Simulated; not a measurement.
Molecular dynamics of C2H7BSi (part 1 of 2)

System: C2H7BSi.
Method: RKS PBE/6-31G*.

The geometry comes from this level: PBE0-D4/def2-TZVP. Figures and captions count atoms from 1; the log counts them from 0 in places.

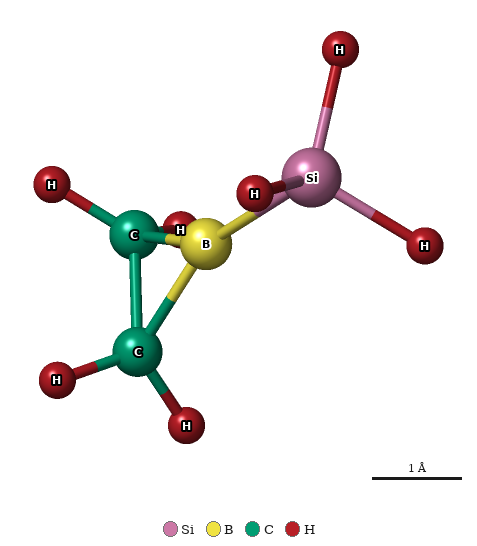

The structure as given in the input (ball-and-stick view, seen at a tilt). Bond lengths as drawn: B–C 1.53 Å, B–Si 1.98 Å, C–C 1.52 Å, C–H 1.09 Å and H–Si 1.49 Å.

Input file
```yaml
crystal:
  periodic: [false, false, false]
  atoms:
    - {symbol: Si, position_ang: [-0.915105, 1.526236, -0.798795]}
    - {symbol: B, position_ang: [0.000906, -0.010473, 0.054897]}
    - {symbol: C, position_ang: [0.301350, -0.926073, 1.245768]}
    - {symbol: C, position_ang: [0.971010, -1.189596, -0.096485]}
    - {symbol: H, position_ang: [-1.766653, 1.009683, -1.908244]}
    - {symbol: H, position_ang: [-1.777195, 2.320022, 0.117359]}
    - {symbol: H, position_ang: [0.103215, 2.439938, -1.389666]}
    - {symbol: H, position_ang: [-0.461139, -1.621999, 1.584994]}
    - {symbol: H, position_ang: [0.914135, -0.550688, 2.060888]}
    - {symbol: H, position_ang: [0.659379, -2.062689, -0.663248]}
    - {symbol: H, position_ang: [2.035498, -0.991259, -0.186970]}
basis:
  gaussian: {orbitals: "6-31G*"}
hamiltonian: {xc: {name: PBE}}
md: {timestep: 0.5 fs, n_steps: 30, ensemble: nvt_nose_hoover, temperature: 1000, initial_velocities: maxwell_boltzmann, seed: 712}
```

Run on 2 threads of Arm Neoverse V1, 23 GiB of memory available, shared host.

Run as:
```bash
dft run in.yaml --threads 2 --pin off --events-out ev --progress --plain --max-ram 4352MiB
```

Log
```
Functional definition: PBE
  name "PBE"
  cite "Perdew, Burke & Ernzerhof, Phys. Rev. Lett. 77, 3865 (1996) doi:10.1103/PhysRevLett.77.3865"
  parent pbe
  parameter kappa = 0.804
  parameter beta = 0.06672455060314922
  exchange = pbe_x(kappa = kappa, mu = beta*pi^2/3)
  correlation = pbe_c(beta = beta)
989 factors; their error is unknown
mean field evaluation 1: about -10723.4404 eV, gradient 5.5e1 eV
mean field evaluation 2: about -10709.5051 eV, gradient 8.7e1 eV
mean field evaluation 4: about -10731.1908 eV, gradient 2.9e0 eV
mean field evaluation 8: about -10731.2223 eV, gradient 4.5e-2 eV
mean field evaluation 16: about -10731.1313 eV, gradient 2.4e-4 eV
mean field -10731.13130736 eV, -394.3618017236 hartree, gradient 4.1e-5 eV, S^2 0.000000; 0 other end points of the search recorded, 0 dependent functions left out
the calculation of the forces begins
reference -10731.13133856 eV, -394.3618028701 hartree; 19, 19 occupied and 59, 59 virtual orbitals, 989 factors
md step     0: t =     0.00 fs  T =  1000.0 K  F+E_penalty+E_count = -10731.13130736 eV  E_kin = 1.163340 eV  conserved = -10729.96796737 eV  (27 SCF iters)
these checks for a lower state are left out or cut short: starts, cluster_reference, orbital_swaps, neighbouring_geometries, increment
989 factors; their error is unknown
mean field -10731.08534585 eV, -394.3601126692 hartree, gradient 2.2e-5 eV, S^2 0.000000; 0 other end points of the search recorded, 0 dependent functions left out
the calculation of the forces begins
reference -10731.08537705 eV, -394.3601138157 hartree; 19, 19 occupied and 59, 59 virtual orbitals, 989 factors
md step     1: t =     0.50 fs  T =   961.2 K  F+E_penalty+E_count = -10731.08534585 eV  E_kin = 1.118194 eV  conserved = -10729.96715255 eV  (28 SCF iters)
[... from here on the SCF iterations and repeated set-up lines of each step are left out, up to the last step ...]
md step     2: t =     1.00 fs  T =   892.4 K  F+E_penalty+E_count = -10731.00380587 eV  E_kin = 1.038116 eV  conserved = -10729.96569246 eV  (29 SCF iters)
md step     3: t =     1.50 fs  T =   812.8 K  F+E_penalty+E_count = -10730.90962122 eV  E_kin = 0.945545 eV  conserved = -10729.96408624 eV  (29 SCF iters)
md step     4: t =     2.00 fs  T =   743.3 K  F+E_penalty+E_count = -10730.82767621 eV  E_kin = 0.864692 eV  conserved = -10729.96301016 eV  (29 SCF iters)
md step     5: t =     2.50 fs  T =   697.8 K  F+E_penalty+E_count = -10730.77464110 eV  E_kin = 0.811780 eV  conserved = -10729.96291175 eV  (29 SCF iters)
md step     6: t =     3.00 fs  T =   677.9 K  F+E_penalty+E_count = -10730.75230440 eV  E_kin = 0.788685 eV  conserved = -10729.96370557 eV  (29 SCF iters)
md step     7: t =     3.50 fs  T =   673.9 K  F+E_penalty+E_count = -10730.74873938 eV  E_kin = 0.784006 eV  conserved = -10729.96486725 eV  (29 SCF iters)
md step     8: t =     4.00 fs  T =   670.8 K  F+E_penalty+E_count = -10730.74600907 eV  E_kin = 0.780386 eV  conserved = -10729.96581780 eV  (29 SCF iters)
md step     9: t =     4.50 fs  T =   655.8 K  F+E_penalty+E_count = -10730.72892429 eV  E_kin = 0.762957 eV  conserved = -10729.96623424 eV  (29 SCF iters)
md step    10: t =     5.00 fs  T =   622.7 K  F+E_penalty+E_count = -10730.69021461 eV  E_kin = 0.724464 eV  conserved = -10729.96609986 eV  (29 SCF iters)
md step    11: t =     5.50 fs  T =   572.5 K  F+E_penalty+E_count = -10730.63112347 eV  E_kin = 0.665981 eV  conserved = -10729.96558171 eV  (29 SCF iters)
md step    12: t =     6.00 fs  T =   511.2 K  F+E_penalty+E_count = -10730.55905503 eV  E_kin = 0.594695 eV  conserved = -10729.96489510 eV  (29 SCF iters)
md step    13: t =     6.50 fs  T =   447.6 K  F+E_penalty+E_count = -10730.48429641 eV  E_kin = 0.520704 eV  conserved = -10729.96422469 eV  (29 SCF iters)
md step    14: t =     7.00 fs  T =   390.3 K  F+E_penalty+E_count = -10730.41707956 eV  E_kin = 0.454110 eV  conserved = -10729.96370166 eV  (30 SCF iters)
md step    15: t =     7.50 fs  T =   346.3 K  F+E_penalty+E_count = -10730.36543449 eV  E_kin = 0.402860 eV  conserved = -10729.96340589 eV  (29 SCF iters)
md step    16: t =     8.00 fs  T =   319.3 K  F+E_penalty+E_count = -10730.33386180 eV  E_kin = 0.371424 eV  conserved = -10729.96337307 eV  (29 SCF iters)
md step    17: t =     8.50 fs  T =   309.6 K  F+E_penalty+E_count = -10730.32274033 eV  E_kin = 0.360185 eV  conserved = -10729.96359975 eV  (30 SCF iters)
md step    18: t =     9.00 fs  T =   314.2 K  F+E_penalty+E_count = -10730.32841007 eV  E_kin = 0.365535 eV  conserved = -10729.96404115 eV  (29 SCF iters)
md step    19: t =     9.50 fs  T =   327.2 K  F+E_penalty+E_count = -10730.34393500 eV  E_kin = 0.380629 eV  conserved = -10729.96461076 eV  (30 SCF iters)
md step    20: t =    10.00 fs  T =   341.1 K  F+E_penalty+E_count = -10730.36055773 eV  E_kin = 0.396842 eV  conserved = -10729.96517736 eV  (29 SCF iters)
md step    21: t =    10.50 fs  T =   348.9 K  F+E_penalty+E_count = -10730.36983081 eV  E_kin = 0.405894 eV  conserved = -10729.96557351 eV  (30 SCF iters)
md step    22: t =    11.00 fs  T =   345.9 K  F+E_penalty+E_count = -10730.36624545 eV  E_kin = 0.402446 eV  conserved = -10729.96562642 eV  (31 SCF iters)
md step    23: t =    11.50 fs  T =   332.3 K  F+E_penalty+E_count = -10730.34982058 eV  E_kin = 0.386616 eV  conserved = -10729.96522937 eV  (32 SCF iters)
md step    24: t =    12.00 fs  T =   314.0 K  F+E_penalty+E_count = -10730.32751620 eV  E_kin = 0.365292 eV  conserved = -10729.96445086 eV  (31 SCF iters)
md step    25: t =    12.50 fs  T =   301.5 K  F+E_penalty+E_count = -10730.31188625 eV  E_kin = 0.350711 eV  conserved = -10729.96360653 eV  (31 SCF iters)
md step    26: t =    13.00 fs  T =   305.6 K  F+E_penalty+E_count = -10730.31609005 eV  E_kin = 0.355570 eV  conserved = -10729.96316532 eV  (31 SCF iters)
md step    27: t =    13.50 fs  T =   332.0 K  F+E_penalty+E_count = -10730.34683227 eV  E_kin = 0.386249 eV  conserved = -10729.96346562 eV  (30 SCF iters)
md step    28: t =    14.00 fs  T =   376.6 K  F+E_penalty+E_count = -10730.39940356 eV  E_kin = 0.438117 eV  conserved = -10729.96444734 eV  (29 SCF iters)
md step    29: t =    14.50 fs  T =   426.7 K  F+E_penalty+E_count = -10730.45861777 eV  E_kin = 0.496442 eV  conserved = -10729.96566680 eV  (29 SCF iters)
these checks for a lower state are left out or cut short: starts, cluster_reference, orbital_swaps, neighbouring_geometries, increment
989 factors; their error is unknown
mean field -10730.50544133 eV, -394.3388015712 hartree, gradient 1.3e-5 eV, S^2 0.000000; 0 other end points of the search recorded, 0 dependent functions left out
the calculation of the forces begins
reference -10730.50547339 eV, -394.3388027494 hartree; 19, 19 occupied and 59, 59 virtual orbitals, 989 factors
989 factors; their error is unknown
mean field evaluation 256: about -10730.5819 eV, gradient 1.7e0 eV
mean field -10730.50544133 eV, -394.3388015712 hartree, gradient 2.1e-5 eV, S^2 0.000000; 1 other end points of the search recorded, 0 dependent functions left out
the calculation of the forces begins
reference -10730.50547339 eV, -394.3388027494 hartree; 19, 19 occupied and 59, 59 virtual orbitals, 989 factors
md step    30: t =    15.00 fs  T =   466.5 K  F+E_penalty+E_count = -10730.50544133 eV  E_kin = 0.542730 eV  conserved = -10729.96658491 eV  (30 SCF iters)
```

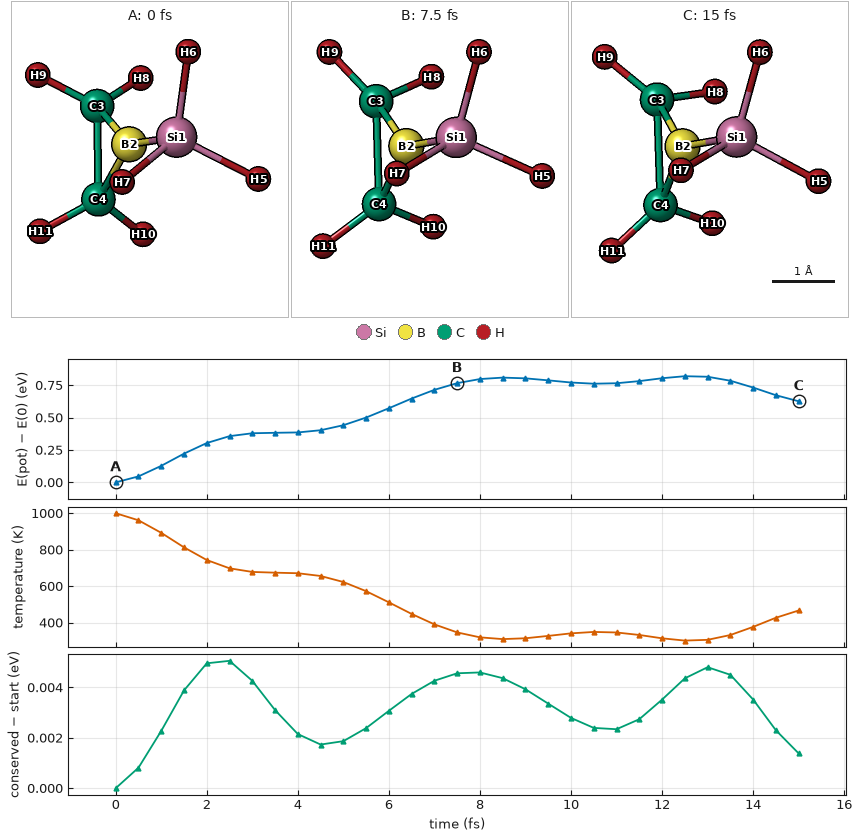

Frames of the molecular dynamics (ball-and-stick, seen at an oblique angle) above the curves, on which the letters mark them. The trajectory kept here has 31 frames over 15 fs. The temperature starts at 1000 K, ranges from 301 to 1000 K and averages 344 K over the second half. The potential energy ends 0.626 eV above its first value. The conserved quantity stays within 0.0051 eV. After an unweighted best fit of the last frame on the first, the root-mean-square displacement is 0.22 Å, and H11 has moved furthest (0.39 Å).

```
Total energy: -10730.50547339 eV, -394.3388027494 hartree
Atom 0 at    -0.917047     1.499964    -0.787223 Å, force     0.048473     0.383032    -0.170638 eV/Å
Atom 1 at     0.110337     0.023364     0.065930 Å, force    -0.178963     0.329881    -0.044339 eV/Å
Atom 2 at     0.256017    -0.851925     1.321075 Å, force     1.865136     0.404042    -1.761840 eV/Å
Atom 3 at     0.987396    -1.208338    -0.190223 Å, force    -0.791048     0.333827     1.797810 eV/Å
Atom 4 at    -1.754487     0.972679    -1.929472 Å, force     0.261425    -0.019911    -0.073125 eV/Å
Atom 5 at    -1.933189     2.168658     0.072848 Å, force    -0.068371     0.102875     0.295465 eV/Å
Atom 6 at     0.012892     2.596138    -1.263952 Å, force    -0.116240    -0.135786    -0.113373 eV/Å
Atom 7 at    -0.578781    -1.505555     1.225209 Å, force    -1.003256    -0.928886     0.902722 eV/Å
Atom 8 at     0.703250    -0.639404     2.320921 Å, force    -0.221812    -0.250222    -0.754969 eV/Å
Atom 9 at     0.448063    -2.063027    -0.564869 Å, force    -0.238529    -0.598038    -0.356763 eV/Å
Atom 10 at     2.034978    -1.277560    -0.466693 Å, force     0.443185     0.379187     0.279052 eV/Å
Dipole moment:     0.103572    -0.196448     0.081247 e Å
```

Trajectory as extended XYZ (Å, eV, eV/Å), 31 frames, from step=0 to step=30
```
11
Properties=species:S:1:pos:R:3:forces:R:3 step=0 time_fs=0.0 energy=-10731.13131 temperature=1000.0
Si   -0.9151    1.5262   -0.7988    0.1008  -0.1869   0.1822
B     0.0009   -0.0105    0.0549   -0.2614   0.4315  -0.2294
C     0.3014   -0.9261    1.2458   -0.0031  -0.0507   0.1157
C     0.9710   -1.1896   -0.0965    0.0882  -0.0864  -0.0514
H    -1.7667    1.0097   -1.9082   -0.1516  -0.0519  -0.2092
H    -1.7772    2.3200    0.1174   -0.1729   0.1824   0.1146
H     0.1032    2.4399   -1.3897    0.1471   0.1795  -0.1302
H    -0.4611   -1.6220    1.5850   -0.2692  -0.2500   0.1636
H     0.9141   -0.5507    2.0609    0.2027   0.1177   0.3261
H     0.6594   -2.0627   -0.6632   -0.0761  -0.3262  -0.2223
H     2.0355   -0.9913   -0.1870    0.3954   0.0409  -0.0597
11
Properties=species:S:1:pos:R:3:forces:R:3 step=1 time_fs=0.5 energy=-10731.08535 temperature=961.2
Si   -0.9146    1.5252   -0.7990   -0.0066  -0.3189   0.4490
B     0.0046   -0.0094    0.0535   -0.2193   0.3785  -0.1151
C     0.2996   -0.9233    1.2508    0.3934   0.2795  -0.3425
C     0.9732   -1.1898   -0.1043   -0.1851   0.3757   0.6112
H    -1.7664    1.0135   -1.8930   -0.2613  -0.1434  -0.4093
H    -1.7849    2.3130    0.1084   -0.1995   0.2141   0.1879
H     0.0892    2.4348   -1.3722    0.3903   0.3983  -0.2907
H    -0.4552   -1.6053    1.5818   -0.7467  -0.6903   0.2461
H     0.8856   -0.5665    2.0897    0.3772   0.2271   0.2941
H     0.6501   -2.0517   -0.6480   -0.2645  -0.8485  -0.5554
H     2.0305   -1.0085   -0.1988    0.7219   0.1278  -0.0752
11
Properties=species:S:1:pos:R:3:forces:R:3 step=2 time_fs=1.0 energy=-10731.00381 temperature=892.4
Si   -0.9141    1.5242   -0.7991   -0.1257  -0.4480   0.7108
B     0.0083   -0.0083    0.0521   -0.1762   0.3231   0.0023
C     0.2978   -0.9204    1.2558    0.8014   0.6151  -0.7023
C     0.9753   -1.1899   -0.1120   -0.3946   0.8070   1.2001
H    -1.7668    1.0170   -1.8787   -0.3657  -0.2308  -0.6001
H    -1.7932    2.3064    0.0998   -0.2175   0.2373   0.2517
H     0.0762    2.4306   -1.3554    0.6311   0.6193  -0.4463
H    -0.4511   -1.5903    1.5792   -1.1944  -1.0987   0.3083
H     0.8580   -0.5817    2.1193    0.5004   0.3073   0.2093
H     0.6401   -2.0428   -0.6340   -0.4508  -1.3244  -0.8427
H     2.0273   -1.0254   -0.2107    0.9919   0.1928  -0.0912
11
Properties=species:S:1:pos:R:3:forces:R:3 step=3 time_fs=1.5 energy=-10730.90962 temperature=812.8
Si   -0.9136    1.5231   -0.7992   -0.2495  -0.5627   0.9494
B     0.0119   -0.0071    0.0507   -0.1351   0.2688   0.1188
C     0.2963   -0.9175    1.2606    1.1532   0.8946  -0.9304
C     0.9773   -1.1898   -0.1194   -0.5352   1.1325   1.6659
H    -1.7681    1.0200   -1.8659   -0.4562  -0.3087  -0.7703
H    -1.8019    2.3004    0.0919   -0.2247   0.2503   0.3035
H     0.0646    2.4278   -1.3397    0.8518   0.8262  -0.5868
H    -0.4499   -1.5779    1.5774   -1.5452  -1.4153   0.3274
H     0.8315   -0.5962    2.1493    0.5735   0.3582   0.0669
H     0.6291   -2.0371   -0.6221   -0.6000  -1.6760  -1.0411
H     2.0265   -1.0418   -0.2229    1.1675   0.2320  -0.1033
11
Properties=species:S:1:pos:R:3:forces:R:3 step=4 time_fs=2.0 energy=-10730.82768 temperature=743.3
Si   -0.9131    1.5219   -0.7992   -0.3686  -0.6493   1.1452
B     0.0155   -0.0059    0.0493   -0.0986   0.2184   0.2308
C     0.2949   -0.9143    1.2653    1.3787   1.0577  -1.0099
C     0.9793   -1.1896   -0.1265   -0.6136   1.2839   1.9720
H    -1.7705    1.0222   -1.8549   -0.5240  -0.3716  -0.9090
H    -1.8112    2.2951    0.0847   -0.2195   0.2524   0.3416
H     0.0551    2.4271   -1.3254    1.0324   1.0005  -0.7017
H    -0.4523   -1.5689    1.5763   -1.7356  -1.5862   0.2845
H     0.8065   -0.6099    2.1795    0.6040   0.3837  -0.1278
H     0.6167   -2.0354   -0.6127   -0.6760  -1.8350  -1.1184
H     2.0284   -1.0577   -0.2354    1.2208   0.2455  -0.1073
11
Properties=species:S:1:pos:R:3:forces:R:3 step=5 time_fs=2.5 energy=-10730.77464 temperature=697.8
Si   -0.9126    1.5208   -0.7991   -0.4732  -0.6940   1.2807
B     0.0190   -0.0046    0.0480   -0.0684   0.1733   0.3357
C     0.2939   -0.9110    1.2697    1.4298   1.0666  -0.9470
C     0.9811   -1.1890   -0.1332   -0.6435   1.2240   2.1090
H    -1.7741    1.0235   -1.8461   -0.5609  -0.4147  -1.0066
H    -1.8210    2.2903    0.0783   -0.2011   0.2434   0.3650
H     0.0481    2.4287   -1.3128    1.1544   1.1235  -0.7817
H    -0.4590   -1.5636    1.5760   -1.7282  -1.5820   0.1728
H     0.7829   -0.6226    2.2094    0.6037   0.3900  -0.3611
H     0.6026   -2.0380   -0.6059   -0.6540  -1.7678  -1.0668
H     2.0333   -1.0730   -0.2481    1.1414   0.2377  -0.1000
11
Properties=species:S:1:pos:R:3:forces:R:3 step=6 time_fs=3.0 energy=-10730.75230 temperature=677.9
Si   -0.9122    1.5195   -0.7989   -0.5552  -0.6859   1.3437
B     0.0226   -0.0032    0.0467   -0.0452   0.1337   0.4317
C     0.2931   -0.9074    1.2740    1.2982   0.9194  -0.7727
C     0.9827   -1.1882   -0.1395   -0.6388   0.9627   2.0979
H    -1.7791    1.0238   -1.8397   -0.5612  -0.4348  -1.0567
H    -1.8313    2.2861    0.0728   -0.1694   0.2235   0.3737
H     0.0438    2.4330   -1.3021    1.2037   1.1802  -0.8206
H    -0.4697   -1.5622    1.5760   -1.5260  -1.4092   0.0028
H     0.7607   -0.6344    2.2385    0.5849   0.3840  -0.6140
H     0.5870   -2.0449   -0.6017   -0.5305  -1.4895  -0.9060
H     2.0409   -1.0877   -0.2610    0.9394   0.2159  -0.0798
11
Properties=species:S:1:pos:R:3:forces:R:3 step=7 time_fs=3.5 energy=-10730.74874 temperature=673.9
Si   -0.9118    1.5182   -0.7986   -0.6105  -0.6195   1.3293
B     0.0261   -0.0018    0.0456   -0.0289   0.0986   0.5181
C     0.2926   -0.9036    1.2781    1.0163   0.6483  -0.5346
C     0.9843   -1.1873   -0.1454   -0.6095   0.5507   1.9822
H    -1.7854    1.0231   -1.8359   -0.5223  -0.4307  -1.0567
H    -1.8420    2.2824    0.0682   -0.1251   0.1940   0.3685
H     0.0424    2.4402   -1.2933    1.1746   1.1627  -0.8167
H    -0.4841   -1.5641    1.5760   -1.1713  -1.1075  -0.2013
H     0.7399   -0.6453    2.2660    0.5589   0.3721  -0.8663
H     0.5701   -2.0554   -0.5997   -0.3248  -1.0574  -0.6755
H     2.0507   -1.1019   -0.2741    0.6426   0.1886  -0.0471
11
Properties=species:S:1:pos:R:3:forces:R:3 step=8 time_fs=4.0 energy=-10730.74601 temperature=670.8
Si   -0.9115    1.5168   -0.7982   -0.6395  -0.4963   1.2416
B     0.0296   -0.0004    0.0446   -0.0186   0.0664   0.5948
C     0.2923   -0.8997    1.2821    0.6403   0.3043  -0.2846
C     0.9857   -1.1862   -0.1509   -0.5626   0.0595   1.8120
H    -1.7930    1.0213   -1.8345   -0.4455  -0.4035  -1.0088
H    -1.8530    2.2792    0.0645   -0.0700   0.1564   0.3509
H     0.0438    2.4501   -1.2865    1.0705   1.0719  -0.7732
H    -0.5013   -1.5687    1.5756   -0.7279  -0.7333  -0.4097
H     0.7205   -0.6552    2.2915    0.5340   0.3589  -1.0995
H     0.5524   -2.0683   -0.5993   -0.0696  -0.5476  -0.4194
H     2.0621   -1.1156   -0.2874    0.2889   0.1634  -0.0040
11
Properties=species:S:1:pos:R:3:forces:R:3 step=9 time_fs=4.5 energy=-10730.72892 temperature=655.8
Si   -0.9113    1.5154   -0.7976   -0.6472  -0.3250   1.0919
B     0.0332    0.0010    0.0436   -0.0125   0.0355   0.6622
C     0.2922   -0.8958    1.2860    0.2295  -0.0612  -0.0672
C     0.9870   -1.1851   -0.1560   -0.5046  -0.4430   1.6301
H    -1.8016    1.0186   -1.8356   -0.3358  -0.3565  -0.9189
H    -1.8642    2.2764    0.0616   -0.0064   0.1129   0.3230
H     0.0478    2.4626   -1.2815    0.9037   0.9172  -0.6973
H    -0.5202   -1.5751    1.5742   -0.2601  -0.3416  -0.5970
H     0.7023   -0.6644    2.3144    0.5160   0.3478  -1.2988
H     0.5346   -2.0826   -0.5999    0.1997  -0.0316  -0.1741
H     2.0742   -1.1290   -0.3006   -0.0822   0.1454   0.0460
```

Cost: the run behind this (11 atoms in its input) took 46 s of wall time on 2 threads of Arm Neoverse V1. The machine was shared, so the time is rough. The program was a development build.
